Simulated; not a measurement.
# A sum rule for NaScSe₂

NaScSe₂ in the trigonal space group R3̄m, a = 3.919 Å and c = 20.708 Å. The run used PBE, from independent transitions between the bands, on a mesh of 10 × 10 × 10 k-points, with Gaussian lines of 0.25 eV full width. The field points across the optic axis.

All transitions between bands add to the electrons' share of the dielectric constant, ε∞, each weighted by the inverse of its energy.

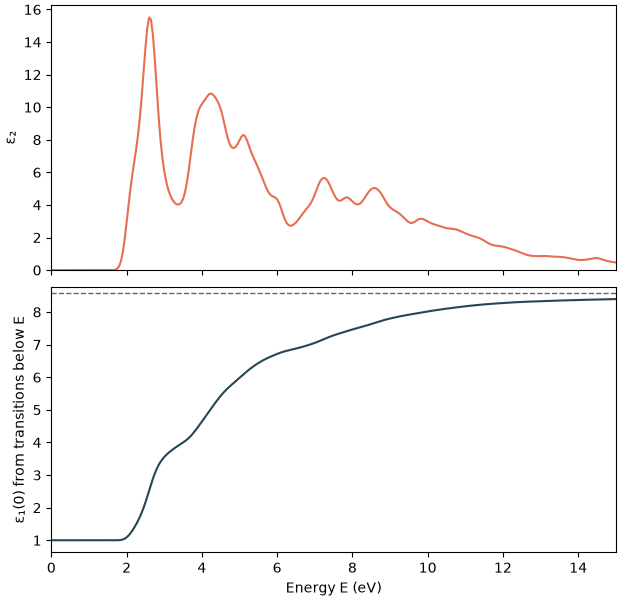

The lower curve adds up the transitions by ε₁(0) = 1 + (2/π) ∫ ε₂(E)/E dE, from zero to the energy on the axis. The dashed line marks where the run's own curve of ε₁ starts, 8.59. Half of what exceeds 1 is reached at 4.1 eV; transitions above 8 eV add 1.13. The integral ends at 8.40, so a small part comes from transitions beyond the plot. Weighted with E instead of 1/E, the same integral counts electrons: up to 15 eV it comes to 14.1 electrons for each NaScSe₂.

Without local fields ε∞ as a rule comes out larger than with them. Excitons are missing, so measured absorption is stronger near its onset. Since PBE tends to underestimate gaps, a measured ε∞ is probably lower.

Values given without a source come from calculations.

Cost of the run (SCF and optical response, PBE, NaScSe2, 4 atoms, k-mesh 7×7×7, cutoff 420 eV, dense mesh 10×10×10): 45 s of wall time on 4 threads of Arm Neoverse V2, shared host.
